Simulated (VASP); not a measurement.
**Run report: C, single-point calculation (part 1 of 2)**

System: C (P1, 16 atoms in the cell).
Method: Kohn-Sham DFT of a periodic cell, PBE, VASP PAW PBE potentials, recommended, no spin polarisation (VASP 6.6.1).

The structure derives from an entry of the Crystallography Open Database. It belongs to a series of runs on one base structure; here: last frame at 1200 K on a finer mesh.

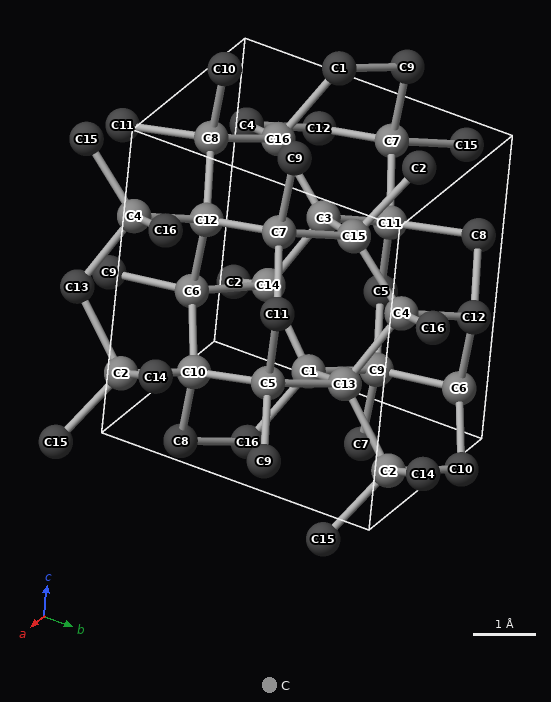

*The input geometry (ball-and-stick view of the cell of the calculation, seen slightly off an axis; neighbours outside the cell are drawn fainter; atoms are numbered from 1 in the order of the input).*

### INCAR
```
PREC     = Accurate       # precision mode
ENCUT    = 520            # plane-wave cutoff, eV
EDIFF    = 1E-6           # SCF threshold, eV
ISMEAR   = -1             # smearing method
SIGMA    = 0.1034         # smearing width, eV
LREAL    = Auto         
LASPH    = T              # aspherical terms in the spheres
NELM     = 100            # most SCF steps
ALGO     = Fast           # electronic algorithm
ISIF     = 2              # what is computed and relaxed
LWAVE    = F              # write WAVECAR
LCHARG   = F              # write CHGCAR
GGA      = PE             # functional
NBANDS   = 46             # bands
```

### KPOINTS
```
Automatic mesh
0
Gamma
  6 6 6
```

### POSCAR
```
C
1.0
   -1.2490110323      2.1633505672     -4.0792825000
   -1.2490110323      2.1633505672      4.0792825000
    4.9960441293     -0.0000000001      0.0000000000
C
16
Direct
    0.3472271163      0.4804799816      0.1594159606
    0.8409648935      0.9891103416      0.1445179118
    0.3635138489      0.4844782261      0.6732551519
    0.8382203953      0.9776236035      0.6588789211
    0.9212721586      0.5527052975      0.3179509156
    0.4390767373      0.0645232787      0.3188998220
    0.9470329464      0.5474712551      0.8211651740
    0.4478929848      0.0817877004      0.8324719376
    0.1650066724      0.6571953612      0.1668236567
    0.6545378799      0.1821504372      0.1545247807
    0.1653504825      0.6521030232      0.6510750475
    0.6626201746      0.1746730355      0.6565602903
    0.7387925513      0.7615773215      0.3268890830
    0.2257098331      0.2587986968      0.3365048183
    0.7594318333      0.7485491520      0.8162297108
    0.2555458465      0.2521885787      0.8255948486
```

Command:
```bash
cat potpaw_PBE.64/C/POTCAR > POTCAR
mpirun -np 1 vasp_std > vasp.out
```

### OSZICAR
```
N       E                     dE             d eps       ncg     rms          rms(c)
DAV:   1     0.180769147726E+03    0.18077E+03   -0.34209E+04 10304   0.137E+03
DAV:   2    -0.135579430246E+03   -0.31635E+03   -0.29945E+03 13134   0.268E+02
DAV:   3    -0.148447638342E+03   -0.12868E+02   -0.12770E+02 13400   0.505E+01
DAV:   4    -0.148611954348E+03   -0.16432E+00   -0.16382E+00 13464   0.610E+00
DAV:   5    -0.148615307850E+03   -0.33535E-02   -0.33504E-02 12886   0.826E-01    0.164E+01
RMM:   6    -0.144262584559E+03    0.43527E+01   -0.28784E+00 10621   0.719E+00    0.974E+00
RMM:   7    -0.142835605097E+03    0.14270E+01   -0.43352E+00 11297   0.936E+00    0.224E+00
RMM:   8    -0.142860507090E+03   -0.24902E-01   -0.26541E-01 11704   0.283E+00    0.443E-01
RMM:   9    -0.142864899701E+03   -0.43926E-02   -0.45680E-02 12673   0.101E+00    0.230E-01
RMM:  10    -0.142864647316E+03    0.25239E-03   -0.80663E-03 12576   0.409E-01    0.472E-02
RMM:  11    -0.142864810930E+03   -0.16361E-03   -0.19034E-03 13088   0.174E-01    0.173E-02
RMM:  12    -0.142864848165E+03   -0.37236E-04   -0.26053E-04 12958   0.703E-02    0.910E-03
RMM:  13    -0.142864864205E+03   -0.16040E-04   -0.92904E-05 13097   0.363E-02    0.169E-03
RMM:  14    -0.142864864746E+03   -0.54114E-06   -0.16688E-05 12797   0.161E-02    0.257E-03
RMM:  15    -0.142864865943E+03   -0.11965E-05   -0.38878E-06  9840   0.726E-03    0.384E-04
RMM:  16    -0.142864866203E+03   -0.26058E-06   -0.75736E-07  7749   0.337E-03
   1 F= -.14286487E+03 E0= -.14286487E+03  d E =-.125649E-07
```

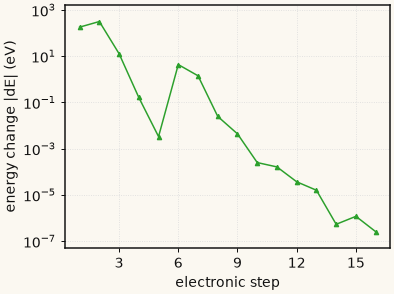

*Convergence of the self-consistent field: energy change |dE| against the electronic step.*

It takes 16 electronic steps. The density is held fixed in the first few steps, and dE rises again when its update begins.

### Parts of OUTCAR
```
PREC = Accurate
   ENCUT = 520
   EDIFF = 1E-6
   ISMEAR = -1
   LREAL = Auto
   LASPH = T
   NELM = 100
   ISIF = 2
   GGA = PE

 ion  position               nearest neighbor table
   1  0.347  0.480  0.159-   9 1.46  13 1.52  16 1.55  14 1.56
   2  0.841  0.989  0.145-  14 1.50  10 1.55  15 1.56  13 1.59
   3  0.364  0.484  0.673-  16 1.49  11 1.50  14 1.50  15 1.53
   4  0.838  0.978  0.659-  15 1.48  13 1.51  12 1.52  16 1.61
   5  0.921  0.553  0.318-  10 1.44   9 1.52  11 1.56  13 1.60
   6  0.439  0.065  0.319-  10 1.49  12 1.53   9 1.57  14 1.67
   7  0.947  0.547  0.821-  12 1.47  11 1.51   9 1.56  15 1.59
   8  0.448  0.082  0.832-  10 1.46  16 1.48  12 1.51  11 1.65
   9  0.165  0.657  0.167-   1 1.46   5 1.52   7 1.56   6 1.57
  10  0.655  0.182  0.155-   5 1.44   8 1.46   6 1.49   2 1.55
  11  0.165  0.652  0.651-   3 1.50   7 1.51   5 1.56   8 1.65
  12  0.663  0.175  0.657-   7 1.47   8 1.51   4 1.52   6 1.53
  13  0.739  0.762  0.327-   4 1.51   1 1.52   2 1.59   5 1.60
  14  0.226  0.259  0.337-   2 1.50   3 1.50   1 1.56   6 1.67
  15  0.759  0.749  0.816-   4 1.48   3 1.53   2 1.56   7 1.59
  16  0.256  0.252  0.826-   8 1.48   3 1.49   1 1.55   4 1.61

  LATTYP: Found a face centered orthorhombic cell.
 ALAT       =     4.9960441293
 B/A-ratio  =     1.6330049913
 C/A-ratio  =     1.7320508076

  Lattice vectors:

 A1 = (   3.7470330970,   2.1633505671,   4.0792825000)
 A2 = (   2.4980220647,   4.3267011343,   0.0000000000)
 A3 = (  -1.2490110323,   2.1633505672,   4.0792825000)

Analysis of symmetry for initial positions (statically):
=====================================================================
 Subroutine PRICEL returns:
 Original cell was already a primitive cell.

 Routine SETGRP: Setting up the symmetry group for a
 face centered orthorhombic supercell.

 Subroutine GETGRP returns: Found  1 space group operations
 (whereof  1 operations were pure point group operations)
 out of a pool of  8 trial point group operations.

The static configuration has the point symmetry C_1 .

Analysis of symmetry for dynamics (positions and initial velocities):
=====================================================================
 Subroutine PRICEL returns:
 Original cell was already a primitive cell.

 Routine SETGRP: Setting up the symmetry group for a
 face centered orthorhombic supercell.

 Subroutine GETGRP returns: Found  1 space group operations
 (whereof  1 operations were pure point group operations)
 out of a pool of  8 trial point group operations.

The dynamic configuration has the point symmetry C_1 .

 Subroutine INISYM returns: Found  1 space group operations
 (whereof  1 operations are pure point group operations),
 and found     1 'primitive' translations

----------------------------------------------------------------------------------------

                                     Primitive cell

  volume of cell :      88.1794

  direct lattice vectors                    reciprocal lattice vectors
    -1.249011032  2.163350567 -4.079282500     0.000000000  0.231122966 -0.122570575
    -1.249011032  2.163350567  4.079282500     0.000000000  0.231122966  0.122570575
     4.996044129 -0.000000000  0.000000000     0.200158360  0.115561483  0.000000000

  length of vectors
     4.783373282  4.783373282  4.996044129     0.261613018  0.261613018  0.231122966

  position of ions in fractional coordinates (direct lattice)
     0.347227116  0.480479982  0.159415961
     0.840964894  0.989110342  0.144517912
     0.363513849  0.484478226  0.673255152
     0.838220395  0.977623603  0.658878921
     0.921272159  0.552705297  0.317950916
     0.439076737  0.064523279  0.318899822
     0.947032946  0.547471255  0.821165174
     0.447892985  0.081787700  0.832471938
     0.165006672  0.657195361  0.166823657
     0.654537880  0.182150437  0.154524781
     0.165350483  0.652103023  0.651075048
     0.662620175  0.174673035  0.656560290
     0.738792551  0.761577321  0.326889083
     0.225709833  0.258798697  0.336504818
     0.759431833  0.748549152  0.816229711
     0.255545846  0.252188579  0.825594849

  ion indices of the primitive-cell ions
   primitive index   ion index
                 1           1
                 2           2
                 3           3
                 4           4
                 5           5
                 6           6
                 7           7
                 8           8
                 9           9
                10          10
                11          11
                12          12
                13          13
                14          14
                15          15
                16          16

----------------------------------------------------------------------------------------

 KPOINTS: Automatic mesh

Automatic generation of k-mesh.
 Grid dimensions read from file:
 generate k-points for:    6    6    6

 Generating k-lattice:

  Cartesian coordinates                     Fractional coordinates (reciprocal lattice)
     0.000000000  0.038520494 -0.020428429     0.166666667  0.000000000  0.000000000
     0.000000000  0.038520494  0.020428429     0.000000000  0.166666667  0.000000000
     0.033359727  0.019260247  0.000000000     0.000000000  0.000000000  0.166666667

  Length of vectors
     0.043602170  0.043602170  0.038520494

  Shift w.r.t. Gamma in fractional coordinates (k-lattice)
     0.000000000  0.000000000  0.000000000

 Subroutine IBZKPT returns following result:
 ===========================================

 Found    112 irreducible k-points:

 Following reciprocal coordinates:
            Coordinates               Weight
  0.000000  0.000000  0.000000      1.000000
  0.166667 -0.000000  0.000000      2.000000
 -0.000000  0.166667 -0.166667      2.000000
  0.000000 -0.166667  0.000000      2.000000
 -0.166667  0.000000  0.166667      2.000000
  0.333333  0.000000 -0.000000      2.000000
 -0.000000  0.333333 -0.333333      2.000000
 -0.000000 -0.333333  0.000000      2.000000
 -0.333333  0.000000  0.333333      2.000000
  0.500000  0.000000  0.000000      1.000000
 -0.000000  0.500000  0.500000      1.000000
  0.000000  0.500000  0.000000      1.000000
  0.500000 -0.000000  0.500000      1.000000
  0.166667  0.166667  0.000000      2.000000
  0.166667  0.166667 -0.333333      2.000000
  0.333333  0.166667  0.000000      2.000000
  0.166667  0.333333  0.500000      2.000000
 -0.166667 -0.333333  0.000000      2.000000
 -0.333333 -0.166667  0.500000      2.000000
  0.500000  0.166667 -0.000000      2.000000
  0.166667  0.500000  0.333333      2.000000
 -0.166667  0.500000 -0.000000      2.000000
  0.500000 -0.166667 -0.333333      2.000000
 -0.333333  0.166667  0.000000      2.000000
 [... further k-points ...]
   k-points           NKPTS =    112   k-points in BZ     NKDIM =    112   number of bands    NBANDS=     46
   number of dos      NEDOS =    301   number of ions     NIONS =     16
   total plane-waves  NPLWV =  51840
   dimension x,y,z NGX =    36 NGY =   36 NGZ =   40
   dimension x,y,z NGXF=    72 NGYF=   72 NGZF=   80
   ions per type =              16
   NGX,Y,Z   is equivalent  to a cutoff of  12.51, 12.51, 13.31 a.u.
   NGXF,Y,Z  is equivalent  to a cutoff of  25.02, 25.02, 26.62 a.u.
 SYSTEM =  unknown system
   PREC   = accura    normal or accurate (medium, high low for compatibility)
   ISTART =      0    job   : 0-new  1-cont  2-samecut
   ICHARG =      2    charge: 1-file 2-atom 10-const
   ISPIN  =      1    spin polarized calculation?
   LNONCOLLINEAR =      F non collinear calculations
   LSORBIT =      F    spin-orbit coupling
   LASPH  =      T    aspherical Exc in radial PAW
   ENCUT  =  520.0 eV  38.22 Ry    6.18 a.u.   8.89  8.89  9.29*2*pi/ulx,y,z
   NELM   =    100;   NELMIN=  2; NELMDL= -5     # of ELM steps
   EDIFF  = 0.1E-05   stopping-criterion for ELM
   LREAL  =      T    real-space projection
   EDIFFG = 0.1E-04   stopping-criterion for IOM
   NSW    =      0    number of steps for IOM
   IBRION =     -1    ionic relax: 0-MD 1-quasi-New 2-CG
   NFREE  =      0    steps in history (QN), initial steepest desc. (CG)
   ISIF   =      2    stress and relaxation
   ISYM   =      2    0-nonsym 1-usesym 2-fastsym
   POTIM  = 0.5000    time-step for ionic-motion
   TEBEG  =    0.0;   TEEND  =   0.0 temperature during run
   PSTRESS=    0.0 pullay stress
   NELECT =      64.0000    total number of electrons
   NUPDOWN=      -1.0000    fix difference up-down
   EMIN   =  10.00;   EMAX   =-10.00  energy-range for DOS
   EFERMI =   0.00;   METHOD = LEGACY
   ISMEAR =    -1;   SIGMA  =   0.10  broadening in eV -4-tet -1-fermi 0-gaus
   EFERMI_NEDOS =   21; number of points for ismear=-14 and -15
   IALGO  =     68    algorithm
   IMIX   =      4    mixing-type and parameters
     AMIX     =   0.40;   BMIX     =  1.00
     AMIX_MAG =   1.60;   BMIX_MAG =  1.00
  volume/ion in A,a.u.               =       5.51        37.19
  Fermi-wavevector in a.u.,A,eV,Ry     =   1.471225  2.780213 29.449862  2.164504
  Thomas-Fermi vector in A             =   2.586387
   LORBIT       =      0    0 simple, 1 ext, 2 COOP (PROOUT), +10 PAW based schemes
   GGA     = PE    functional components
   LHFCALC =     F    Hartree Fock is set to
   AEXX    =    0.0000 exact exchange contribution
   IVDW    =     0    specifies the selected vdW correction
   LEPSILON=     F    determine dielectric tensor
   LRPA    =     F    only Hartree local field effects (RPA)
 non-spin polarized calculation
 RMM-DIIS sequential band-by-band and
  energy-cutoff  :      520.00
  volume of cell :       88.18
 maximum number of plane-waves:      2398
   NGX = 17   NGY = 17   NGZ = 19

 number of electron      64.0000000 magnetization

 Free energy of the ion-electron system (eV)
  ---------------------------------------------------
  ext. energy  EPLUGINS =         0.00000000
  ---------------------------------------------------
  free energy    TOTEN  =      -142.86486620 eV

  energy without entropy =     -142.86486619  energy(sigma->0) =     -142.86486620

 E-fermi :  12.0715     XC(G=0): -13.3891     alpha+bet :-18.1853

 val. band max:       10.5036749032   @ k =   0.0000   0.0000   0.0000
 cond. band min:      13.6763642145   @ k =  -0.3333  -0.3333   0.3333
 fundamental gap:      3.1726893113
 Fermi energy:        12.0715309177
```

Time and hardware: the PBE single point behind this (16 atoms in its input) took 6.2 min of wall time on one MPI rank of Intel Xeon 6975P-C (Granite Rapids). The host was shared with other jobs, which can slow a run.
